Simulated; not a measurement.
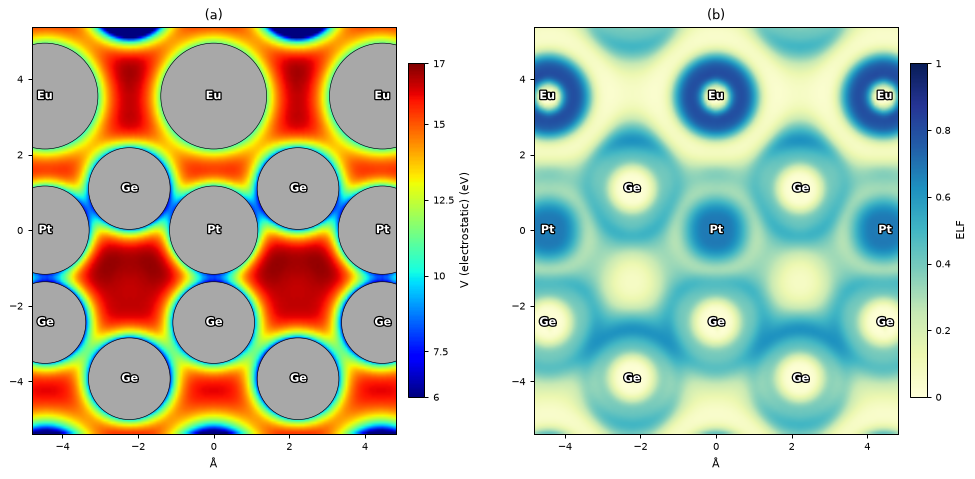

*EuGe₃Pt. (a) electrostatic potential (local pseudopotential plus Hartree) felt by an electron; (b) ELF on the (100) plane of the conventional cell. Grey discs cover the atomic cores in the potential map.*

Space group I4mm; computed pressure about 3 GPa in this cell; no Hubbard U on the f states and no spin–orbit coupling; spin-polarised.

The calculation used Kohn-Sham DFT of a periodic cell, PBE, built-in PAW.

In a PAW calculation such maps are meaningful between the atoms, not at the nuclei.

Question: What do the fields say about this system?

Answer:
- The plane passes through Pt, Eu and Ge nuclei.
- Ge–Pt (2.45 Å): the ELF is about 0.40 at the midpoint.
- Ge–Ge (2.68 Å): the ELF reaches about 0.60 near the midpoint.
- Eu–Ge (3.31 Å): the ELF is about 0.10 at the midpoint: no localised pair shows between them.
- Ge–Pt (2.49 Å): the ELF is about 0.40 at the midpoint.
- Eu–Pt (3.55 Å): the ELF is about 0.20 at the midpoint: no localised pair shows between them.
- The features right at Pt and Eu lie inside the PAW spheres, where the map follows smoothed inner orbitals and isn't to be read closely.
- Outside the cores the potential energy rises away from the atoms and is highest about 1.9 Å from the nearest atoms; its zero is arbitrary.

Cost: the PBE single point behind this (5 atoms in its input) took 78 s on 2 threads of Arm Neoverse V1, with a peak memory of 0.7 GiB. Command: `dft run input.yaml --threads 2 --pin off --max-ram 5120MiB --backend cpu --events-out ev --progress --plain --runs-dir out`. The host was shared, and the program was a development build.
